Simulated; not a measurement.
# BaSeO₄ seen along its three axes

BaSeO₄ (space group Pnma, No. 62), with a = 9.043 Å, b = 5.694 Å and c = 7.381 Å. Cell and atoms were relaxed with r²SCAN.

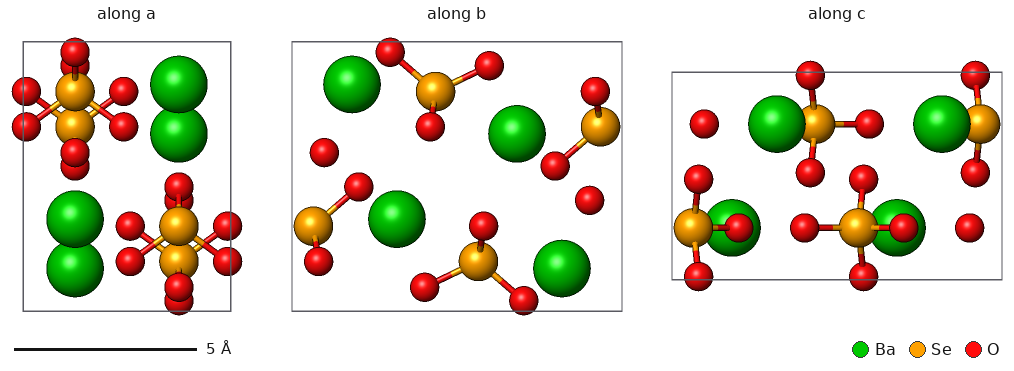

All three outlines are rectangles: b and c (5.69 by 7.38 Å) down a, a and c (9.04 by 7.38 Å) down b and a and b (9.04 by 5.69 Å) down c.

The structure is taken as given: this run doesn't tell whether it is the form that the compound takes at room conditions.

The run (cell relaxation, r2SCAN, BaSeO4, 24 atoms, k-mesh 3×5×4, cutoff 500 eV) took 3 min on 4 threads of Arm Neoverse V2, shared host.
